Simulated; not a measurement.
# SiC: a normal mode against strain, part 2 of 2

A grid of calculations on SiC (F-43m, No. 216; 4 atoms in the cell), to see where the energy is lowest and how it rises around there.

DFT PBE, scalar-relativistic, plane waves, PAW. The steps go on from the part before.

**7. The run at (−0.021 Å, 0.00 %)**

The COD entry's cell or inner coordinates are ideal or old and differ from later refinements, so a difference from it is no clean test against experiment.

input.yaml

```yaml
crystal:
  lattice:
    - [0.0, -2.1898271435, -2.1898271435]
    - [0.0, 2.1898271435, -2.1898271435]
    - [4.3796542871, 0.0, 0.0]
  atoms:
    - { symbol: Si, position: [0.4979493847, 0.4979493847, 0.5] }
    - { symbol: Si, position: [-0.0020506153, -0.0020506153, 0.0] }
    - { symbol: C, position: [1.004794899, 0.504794899, 0.25] }
    - { symbol: C, position: [0.504794899, 0.004794899, 0.75] }
basis:
  ecutwfc: 520.0
kpoints:
  mp_grid: { grid: [10, 10, 6] }
hamiltonian:
  xc: pbe
  pseudopotentials: { kind: paw, paw: { folder: soft_1 } }
scf:
  occupations: { method: gaussian, width: 0.05 }
output:
  forces: true
  stress: true
  eigenvalues: true
  write_density: true
  write_potential: true
  elf: true
  volumetric_format: npy
```

On the command line:

```sh
$ dft run input.yaml --threads 1 --pin off --max-ram 2048MiB --backend cpu --events-out ev --progress --plain --runs-dir out
```

What it wrote:

```text
Warning: RAYON_NUM_THREADS=1 ignored (pool sized by the plan → 1); use --threads N
Engine: dft, aarch64-unknown-linux-gnu
Pseudopotentials: kind: paw
Pseudopotential: Si, paw, valence charge 4, recommended cutoff 420 eV (normal), <dir>
Pseudopotential: C, paw, valence charge 4, recommended cutoff 420 eV (normal), <dir>
Functional definition: PBE
  parameter kappa = 0.804
  parameter beta = 0.06672455060314922
  exchange = pbe_x(kappa = kappa, mu = beta*pi^2/3)
  correlation = pbe_c(beta = beta)
Crystal: 4 atoms, lattice volume = 42.004 Å³
Basis set: ecut = 520 eV, 1125 PW (Γ), exchange–correlation on 48×48×72 points (8 copies of the dense FFT grid, shifted against one another)
Bands: 12, of which v1, the nominal top of the filled ones, is band 8 counted from 1 (7 counted from 0)
Symmetry: 4 space group operations
Space group: Imm2 (ITA 44), of the structure as read, at distance tolerance 3.5e-5 Å
k-points: 172 of 600 (time reversal used)
Non-local potential: Si, projectors of the file, l = 0: 2, l = 1: 2, l = 2: 1
Non-local potential: C, projectors of the file, l = 0: 2, l = 1: 2, l = 2: 1
PAW form: soft (Blöchl's): semilocal exchange-correlation on the pseudo side does not see the compensation charge
PAW one-centre angular grid: Si, 110 points (default); XC on 64 Gauss nodes
PAW one-centre angular grid: C, 110 points (default); XC on 64 Gauss nodes
Initial density: superposition of atomic densities (chi_scale 0.1, normalization cell, long waves kept (reshape's long-wave potential 0.00 eV rms))
Initial wavefunctions: pseudopotential atomic-orbital guess
Functional: x = pbe(κ = 0.804, μ = 0.2195149727645171), c = pbe(β = 0.06672455060314922)
SCF iter   1: F=—  HF=-1777.231110 eV  |F-HF|=—  |Δ(HF+E_count)|=         —  Δρ=1.35e-1  dr2=9.52e0  ethr=3.10e-3  ⟨swp⟩=6.1  Hψ=14607  notcnv=0
preconditioner: auto → none  [insulator: Δε(μ)=3.103 eV  Ē_g=12.652 eV  σ=0.050 eV  W_gap=1.00  n_scr=6 (ndim 8)  ℏωp=22.9 eV  f_vac=0.000  D(μ)=0.00/eV (n_scr^D=0)  ε∞_Penn≈4.3]
SCF iter   2: F=—  HF=-1774.475858 eV  |F-HF|=—  |Δ(HF+E_count)|=    2.76e0  Δρ=4.94e-2  dr2=6.49e-1  ethr=3.10e-3  ⟨swp⟩=4.2  Hψ=6714  notcnv=0
SCF iter   3: F=—  HF=-1774.316315 eV  |F-HF|=—  |Δ(HF+E_count)|=   1.60e-1  Δρ=1.97e-2  dr2=8.38e-2  ethr=3.10e-3  ⟨swp⟩=2.5  Hψ=4646  notcnv=0
SCF iter   4: F=—  HF=-1774.312470 eV  |F-HF|=—  |Δ(HF+E_count)|=   3.84e-3  Δρ=1.37e-3  dr2=6.29e-4  ethr=5.24e-4  ⟨swp⟩=2.0  Hψ=2760  notcnv=0
SCF iter   5: F=—  HF=-1774.312707 eV  |F-HF|=—  |Δ(HF+E_count)|=   2.37e-4  Δρ=2.49e-4  dr2=8.55e-6  ethr=3.93e-6  ⟨swp⟩=2.2  Hψ=3398  notcnv=0
SCF iter   6: F=—  HF=-1774.312721 eV  |F-HF|=—  |Δ(HF+E_count)|=   1.35e-5  Δρ=8.13e-5  dr2=1.42e-6  ethr=5.34e-8  ⟨swp⟩=2.0  Hψ=3440  notcnv=0
SCF iter   7: F=-1774.312720 eV  HF=-1774.312720 eV  |F-HF|=1.79e-8  |Δ(HF+E_count)|=   3.91e-7  Δρ=1.49e-5  dr2=4.56e-8  ethr=6.25e-10  ⟨swp⟩=7.0  Hψ=13748  notcnv=0
the search or the solves at the SCF's close seem to have found levels that the self-consistency loop had missed (the run counts 3). By its estimate they hold under 1e-12 electrons; where the run keeps them, the occupations were computed again with them
SCF 1 converged in 7 iterations: F = -1774.312720 eV  dr2 = 4.56e-8
SCF converged after 7 iterations
Free energy (F): -1774.312720 eV
Harris-Foulkes:  -1774.312720 eV  (|F-HF|=1.79e-8)
Internal energy: -1774.312720 eV  (E = F + TS)
E sigma→0 (E₀):  -1774.312720 eV
Fermi energy:    10.048971 eV
--- Per-component energies (eV) ---
  E_band       = 54.990702
  E_kinetic    = 265.105121
  E_local      = -192.804541  (includes V_loc(G=0)·N_el)
  E_nonlocal   = 90.080830
  E_hartree    = 63.971204
  E_xc         = -210.793206
  E_vxc        = -216.683782  (∫ρ·V_xc dr)
  E_paw        = -1223.161984  (= ΣΔE_a)
  E_vpaw       = -18.649834  (= ΣTr[D̂ρ^β])
  E_aug_tail   = 0.000026  (compensation charges beyond the density's cutoff)
  E_ewald      = -566.710171
  E_smearing   = -0.000000  (= −TS)
  E_closure    = -0.000000  (closes the sum)
  Σ components = -1774.312720   (vs F -1774.312720, Δ=0.00e0)
--- Forces (eV/Å), atoms counted from 1 ---
  atom   1  Si    -0.00000000     0.00000000    -0.55622623
  atom   2  Si    -0.00000000     0.00000000    -0.55622623
  atom   3  C     -0.00000000    -0.00000000     0.55622765
  atom   4  C     -0.00000000    -0.00000000     0.55622765
  max |Σ_I F_I| component: 2.85e-6 eV/Å
--- Stress (GPa, compression-positive) ---
        0.149061      -1.734632       0.000000
       -1.734632       0.152951       0.000000
        0.000000       0.000000      -0.000442
  P = ⅓ Tr σ = 0.1005 GPa (1.005 kbar)
--- Band table (eV; the first three rows and the last of 172) ---
  k-point 0: bands = ["-5.9970", "-1.0501", "1.5387", "6.1354", "6.1364", "9.1495", "9.2967", "9.4342", "10.6657", "13.5649", "15.3235", "16.4407"]
  k-point 1: bands = ["-5.8181", "-1.9205", "2.5409", "6.2816", "6.2835", "8.6758", "8.9592", "9.0235", "10.9858", "13.7832", "15.7134", "16.1124"]
  k-point 2: bands = ["-5.2865", "-3.2575", "4.2396", "6.7093", "6.7135", "7.4661", "8.1973", "8.2182", "11.9196", "14.4497", "14.7559", "16.4773"]
  k-point 171: bands = ["-0.8270", "-0.8270", "2.2907", "2.2907", "4.3596", "4.3596", "4.6749", "4.6749", "14.4768", "14.4768", "18.5655", "18.5655"]
```

Wall time 29 s (1 thread of Arm Neoverse N1, shared host); peak memory 0.39 GiB.

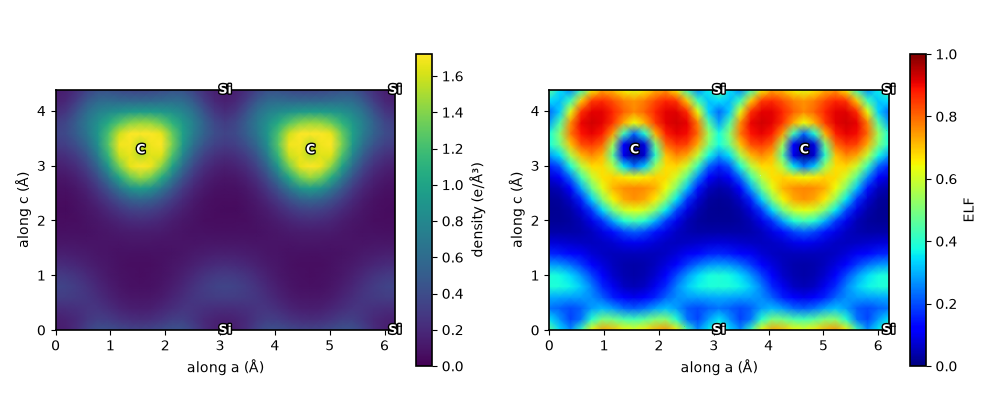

Density (left) and ELF (right) in a lattice plane of the grid's cell (edges 3.10 and 4.38 Å, at 0.005 of the third edge), which holds Si and C. Only atoms in the plane are labelled. Both are smooth fields of the valence electrons: close to the nuclei they are not physical.

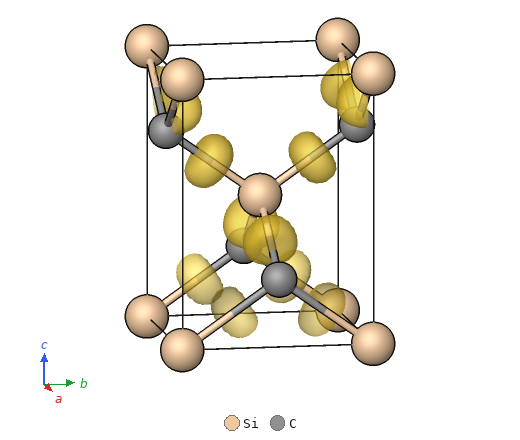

Surface of ELF = 0.85, drawn in one cell.

Maxima of ELF outside the ion cores: 0.93 on the C–Si line, 0.9 Å from C.

Energy on the map's scale: 17 meV.

**8. Grid point (−0.021 Å, 4.67 %)**

Changes to input.yaml since step 7:

```diff
@@ -2,5 +2,5 @@
   lattice:
-    - [0.0, -2.1898271435, -2.1898271435]
-    - [0.0, 2.1898271435, -2.1898271435]
-    - [4.3796542871, 0.0, 0.0]
+    - [0.0, -2.2920920711, -2.1386946797]
+    - [0.0, 2.2920920711, -2.1386946797]
+    - [4.2773893595, 0.0, 0.0]
   atoms:
@@ -23,5 +23 @@
   eigenvalues: true
-  write_density: true
-  write_potential: true
-  elf: true
-  volumetric_format: npy
```

On the command line:

```sh
$ dft run input.yaml --threads 1 --pin off --max-ram 2048MiB --backend cpu --events-out ev --progress --plain --runs-dir out
```

What it wrote:

```text
Warning: RAYON_NUM_THREADS=1 ignored (pool sized by the plan → 1); use --threads N
Engine: dft, aarch64-unknown-linux-gnu
Pseudopotentials: kind: paw
Pseudopotential: Si, paw, valence charge 4, recommended cutoff 420 eV (normal), <dir>
Pseudopotential: C, paw, valence charge 4, recommended cutoff 420 eV (normal), <dir>
Functional definition: PBE
  parameter kappa = 0.804
  parameter beta = 0.06672455060314922
  exchange = pbe_x(kappa = kappa, mu = beta*pi^2/3)
  correlation = pbe_c(beta = beta)
Crystal: 4 atoms, lattice volume = 41.936 Å³
Basis set: ecut = 520 eV, 1113 PW (Γ), exchange–correlation on 48×48×64 points (8 copies of the dense FFT grid, shifted against one another)
Bands: 12, of which v1, the nominal top of the filled ones, is band 8 counted from 1 (7 counted from 0)
Symmetry: 4 space group operations
Space group: C2 (ITA 5), of the structure as read, at distance tolerance 3.5e-5 Å
k-points: 172 of 600 (time reversal used)
Non-local potential: Si, projectors of the file, l = 0: 2, l = 1: 2, l = 2: 1
Non-local potential: C, projectors of the file, l = 0: 2, l = 1: 2, l = 2: 1
PAW form: soft (Blöchl's): semilocal exchange-correlation on the pseudo side does not see the compensation charge
PAW one-centre angular grid: Si, 110 points (default); XC on 64 Gauss nodes
PAW one-centre angular grid: C, 110 points (default); XC on 64 Gauss nodes
Initial density: superposition of atomic densities (chi_scale 0.1, normalization cell, long waves kept (reshape's long-wave potential 0.00 eV rms))
Initial wavefunctions: pseudopotential atomic-orbital guess
Functional: x = pbe(κ = 0.804, μ = 0.2195149727645171), c = pbe(β = 0.06672455060314922)
SCF iter   1: F=—  HF=-1777.115036 eV  |F-HF|=—  |Δ(HF+E_count)|=         —  Δρ=1.35e-1  dr2=9.52e0  ethr=3.10e-3  ⟨swp⟩=6.1  Hψ=14663  notcnv=0
preconditioner: auto → none  [insulator: Δε(μ)=2.875 eV  Ē_g=12.599 eV  σ=0.050 eV  W_gap=1.00  n_scr=6 (ndim 8)  ℏωp=22.9 eV  f_vac=0.000  D(μ)=0.00/eV (n_scr^D=0)  ε∞_Penn≈4.3]
SCF iter   2: F=—  HF=-1774.360777 eV  |F-HF|=—  |Δ(HF+E_count)|=    2.75e0  Δρ=4.96e-2  dr2=6.55e-1  ethr=3.10e-3  ⟨swp⟩=4.3  Hψ=6820  notcnv=0
SCF iter   3: F=—  HF=-1774.199690 eV  |F-HF|=—  |Δ(HF+E_count)|=   1.61e-1  Δρ=1.97e-2  dr2=8.37e-2  ethr=3.10e-3  ⟨swp⟩=2.6  Hψ=4689  notcnv=0
SCF iter   4: F=—  HF=-1774.195758 eV  |F-HF|=—  |Δ(HF+E_count)|=   3.93e-3  Δρ=1.37e-3  dr2=6.29e-4  ethr=5.23e-4  ⟨swp⟩=2.0  Hψ=2764  notcnv=0
SCF iter   5: F=—  HF=-1774.195980 eV  |F-HF|=—  |Δ(HF+E_count)|=   2.22e-4  Δρ=2.46e-4  dr2=8.29e-6  ethr=3.93e-6  ⟨swp⟩=2.1  Hψ=3362  notcnv=0
SCF iter   6: F=—  HF=-1774.196044 eV  |F-HF|=—  |Δ(HF+E_count)|=   6.41e-5  Δρ=7.39e-5  dr2=1.14e-6  ethr=5.18e-8  ⟨swp⟩=2.0  Hψ=3440  notcnv=0
SCF iter   7: F=-1774.196043 eV  HF=-1774.196043 eV  |F-HF|=1.41e-8  |Δ(HF+E_count)|=   3.09e-7  Δρ=1.42e-5  dr2=3.93e-8  ethr=6.25e-10  ⟨swp⟩=3.3  Hψ=9242  notcnv=0
the search or the solves at the SCF's close seem to have found levels that the self-consistency loop had missed (the run counts 1). By its estimate they hold under 1e-12 electrons; where the run keeps them, the occupations were computed again with them
SCF 1 converged in 7 iterations: F = -1774.196043 eV  dr2 = 3.93e-8
SCF converged after 7 iterations
Free energy (F): -1774.196043 eV
Harris-Foulkes:  -1774.196043 eV  (|F-HF|=1.41e-8)
Internal energy: -1774.196043 eV  (E = F + TS)
E sigma→0 (E₀):  -1774.196043 eV
Fermi energy:    10.027223 eV
--- Per-component energies (eV) ---
  E_band       = 55.511467
  E_kinetic    = 265.120679
  E_local      = -191.660028  (includes V_loc(G=0)·N_el)
  E_nonlocal   = 90.049033
  E_hartree    = 63.651062
  E_xc         = -210.771161
  E_vxc        = -216.659672  (∫ρ·V_xc dr)
  E_paw        = -1223.151360  (= ΣΔE_a)
  E_vpaw       = -18.641124  (= ΣTr[D̂ρ^β])
  E_aug_tail   = 0.000026  (compensation charges beyond the density's cutoff)
  E_ewald      = -567.434293
  E_smearing   = -0.000000  (= −TS)
  E_closure    = -0.000000  (closes the sum)
  Σ components = -1774.196043   (vs F -1774.196043, Δ=0.00e0)
--- Forces (eV/Å), atoms counted from 1 ---
  atom   1  Si     0.00000000    -0.00000000    -0.53232990
  atom   2  Si     0.00000000    -0.00000000    -0.53232990
  atom   3  C     -0.00000000    -0.00000000     0.53232840
  atom   4  C     -0.00000000    -0.00000000     0.53232840
  max |Σ_I F_I| component: 3.00e-6 eV/Å
--- Stress (GPa, compression-positive) ---
        6.950956      -1.679002       0.000000
       -1.679001     -13.375372      -0.000000
        0.000000      -0.000000       6.805578
  P = ⅓ Tr σ = 0.1271 GPa (1.271 kbar)
--- Band table (eV; the first three rows and the last of 172) ---
  k-point 0: bands = ["-5.9819", "-0.8404", "1.8548", "5.8778", "6.0044", "8.9460", "9.5108", "9.5417", "10.5142", "13.2108", "15.3249", "16.4821"]
  k-point 1: bands = ["-5.7945", "-1.7330", "2.8524", "6.0250", "6.1656", "8.6090", "8.9938", "9.1333", "10.8676", "13.4507", "15.7185", "16.0879"]
  k-point 2: bands = ["-5.2379", "-3.1195", "4.5233", "6.4557", "6.6362", "7.6374", "7.9745", "8.2799", "11.8773", "14.1935", "14.7339", "16.4240"]
  k-point 171: bands = ["-0.8648", "-0.8648", "2.1571", "2.1571", "4.4366", "4.4366", "4.7262", "4.7262", "14.8100", "14.8100", "18.4884", "18.4884"]
```

Run time: 27 s. Hardware: 1 thread of Arm Neoverse N1, shared host; peak memory 0.4 GiB.

On the map this point reads 133 meV.

**9. Point (−0.021 Å, −4.67 %)**

Changes to input.yaml since step 8:

```diff
@@ -2,5 +2,5 @@
   lattice:
-    - [0.0, -2.2920920711, -2.1386946797]
-    - [0.0, 2.2920920711, -2.1386946797]
-    - [4.2773893595, 0.0, 0.0]
+    - [0.0, -2.0875622159, -2.2409596073]
+    - [0.0, 2.0875622159, -2.2409596073]
+    - [4.4819192147, 0.0, 0.0]
   atoms:
```

On the command line:

```sh
$ dft run input.yaml --threads 1 --pin off --max-ram 2048MiB --backend cpu --events-out ev --progress --plain --runs-dir out
```

What it wrote:

```text
[... 33 lines left out ...]
SCF 1 converged in 7 iterations: F = -1774.210105 eV  dr2 = 4.37e-8
SCF converged after 7 iterations
Free energy (F): -1774.210105 eV
Harris-Foulkes:  -1774.210105 eV  (|F-HF|=1.55e-8)
Internal energy: -1774.210105 eV  (E = F + TS)
E sigma→0 (E₀):  -1774.210105 eV
Fermi energy:    9.984544 eV
--- Per-component energies (eV) ---
  E_band       = 55.502372
  E_kinetic    = 265.104349
  E_local      = -191.626696  (includes V_loc(G=0)·N_el)
  E_nonlocal   = 90.048477
  E_hartree    = 63.638420
  E_xc         = -210.773182
  E_vxc        = -216.662208  (∫ρ·V_xc dr)
  E_paw        = -1223.148788  (= ΣΔE_a)
  E_vpaw       = -18.638764  (= ΣTr[D̂ρ^β])
  E_aug_tail   = 0.000026  (compensation charges beyond the density's cutoff)
  E_ewald      = -567.452711
  E_smearing   = -0.000000  (= −TS)
  E_closure    = -0.000000  (closes the sum)
  Σ components = -1774.210105   (vs F -1774.210105, Δ=0.00e0)
--- Forces (eV/Å), atoms counted from 1 ---
  atom   1  Si    -0.00000000     0.00000000    -0.56850198
  atom   2  Si    -0.00000000     0.00000000    -0.56850198
  atom   3  C      0.00000000     0.00000000     0.56849596
  atom   4  C      0.00000000     0.00000000     0.56849596
  max |Σ_I F_I| component: 1.20e-5 eV/Å
--- Stress (GPa, compression-positive) ---
       -5.060867      -1.743415       0.000000
       -1.743416      10.539773       0.000000
        0.000000       0.000000      -5.210704
  P = ⅓ Tr σ = 0.0894 GPa (0.894 kbar)
--- Band table (eV; the first three rows and the last of 172) ---
  k-point 0: bands = ["-5.9816", "-1.1966", "1.2775", "6.3882", "6.4868", "9.1449", "9.1940", "9.6618", "10.9395", "14.0190", "15.3447", "16.4069"]
  k-point 1: bands = ["-5.8103", "-2.0527", "2.2889", "6.5189", "6.6332", "8.6135", "8.9042", "9.3113", "11.2270", "14.2188", "15.7343", "16.2356"]
  k-point 2: bands = ["-5.3006", "-3.3490", "4.0171", "6.9027", "7.0591", "7.3570", "8.2340", "8.5408", "12.0778", "14.8211", "14.8496", "16.5880"]
  k-point 171: bands = ["-0.7531", "-0.7531", "2.3249", "2.3249", "4.5145", "4.5145", "4.7620", "4.7620", "14.1790", "14.1790", "17.8083", "17.8083"]
```

It took 28 s on 1 thread of Arm Neoverse N1, shared host; peak memory 0.4 GiB.

That is 119 meV from the zero.

**10. Energy over the grid**

28 points were computed, 21 more follow by symmetry. Energies in meV, from the relaxed high-symmetry cell:

| strain +e along z and -e/2 along x and y (%) ↓, amplitude of mode 10 (775 cm⁻¹), largest displacement in the unstrained cell (Å) → | −0.063 | −0.042 | −0.021 | 0.000 | 0.021 | 0.042 | 0.063 |
| --- | --- | --- | --- | --- | --- | --- | --- |
| 7.00 | 407 | 333 | 288 | 273 | 288 | 333 | 407 |
| 4.67 | 257 | 180 | 133 | 118 | 133 | 180 | 257 |
| 2.33 | 173 | 93 | 44 | 28 | 44 | 93 | 173 |
| 0.00 | 149 | 67 | 17 | 0 | 17 | 67 | 149 |
| −2.33 | 180 | 95 | 43 | 26 | 43 | 95 | 180 |
| −4.67 | 258 | 172 | 119 | 102 | 119 | 172 | 258 |
| −7.00 | 379 | 291 | 238 | 220 | 238 | 291 | 379 |

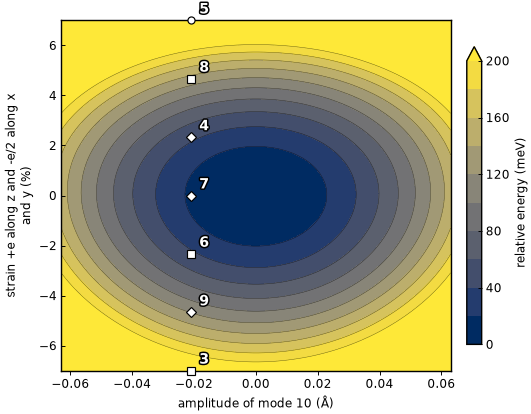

The map; numbers mark the steps of this session that print a point's run. In the figure: filled contours, one colour for all values above the top of the scale. Between grid points the surface is interpolated.

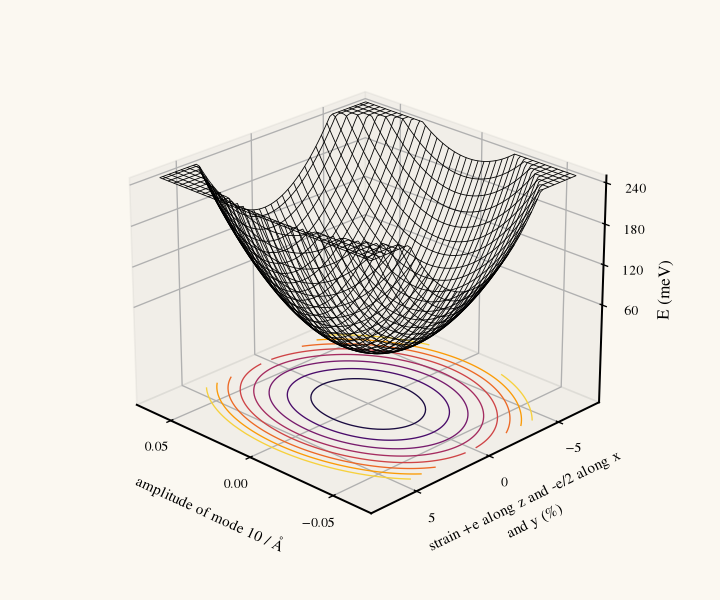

The same map in relief. Drawn: a relief with its contours projected below, the highest walls cut off.

On the same grid, band gap on the k-mesh (eV):

| strain +e along z and -e/2 along x and y (%) ↓, amplitude of mode 10 (775 cm⁻¹), largest displacement in the unstrained cell (Å) → | −0.063 | −0.042 | −0.021 | 0.000 | 0.021 | 0.042 | 0.063 |
| --- | --- | --- | --- | --- | --- | --- | --- |
| 7.00 | 0.65 | 0.74 | 0.80 | 0.82 | 0.80 | 0.74 | 0.65 |
| 4.67 | 0.78 | 0.89 | 0.97 | 1.01 | 0.97 | 0.89 | 0.78 |
| 2.33 | 0.88 | 1.01 | 1.13 | 1.19 | 1.13 | 1.01 | 0.88 |
| 0.00 | 0.95 | 1.09 | 1.23 | 1.37 | 1.23 | 1.09 | 0.95 |
| −2.33 | 0.70 | 0.83 | 0.95 | 1.02 | 0.95 | 0.83 | 0.70 |
| −4.67 | 0.43 | 0.55 | 0.65 | 0.69 | 0.65 | 0.55 | 0.43 |
| −7.00 | 0.18 | 0.28 | 0.35 | 0.39 | 0.35 | 0.28 | 0.18 |

**11. What came out**

The summary covers parts 1 to 2.

```
                   quantity                                                                               value
               lowest point                                                            (0.000 Å, 0.00 %), 0 meV
     highest computed point                                        (−0.063 Å, 7.00 %), 407 meV above the lowest
band gap on the k-mesh (eV)  0.18 at (−0.063 Å, −7.00 %) to 1.37 at (0.000 Å, 0.00 %); 1.37 at the lowest point
        time for all points                                                     11 min on 1 thread, shared host
```

In words: The lowest computed point is at (0.000 Å, 0.00 %), which is the relaxed high-symmetry cell itself. The grid shows no other well, apart from its symmetry copies. The highest computed point, (−0.063 Å, 7.00 %), lies 407 meV above the lowest. Round the minimum the two coordinates are nearly uncoupled. A rigid map gives upper bounds: relaxing the other coordinates can only lower a point.

These are semilocal Kohn-Sham gaps, which aren't the measured quantity. Such gaps usually fall short of the measured ones.
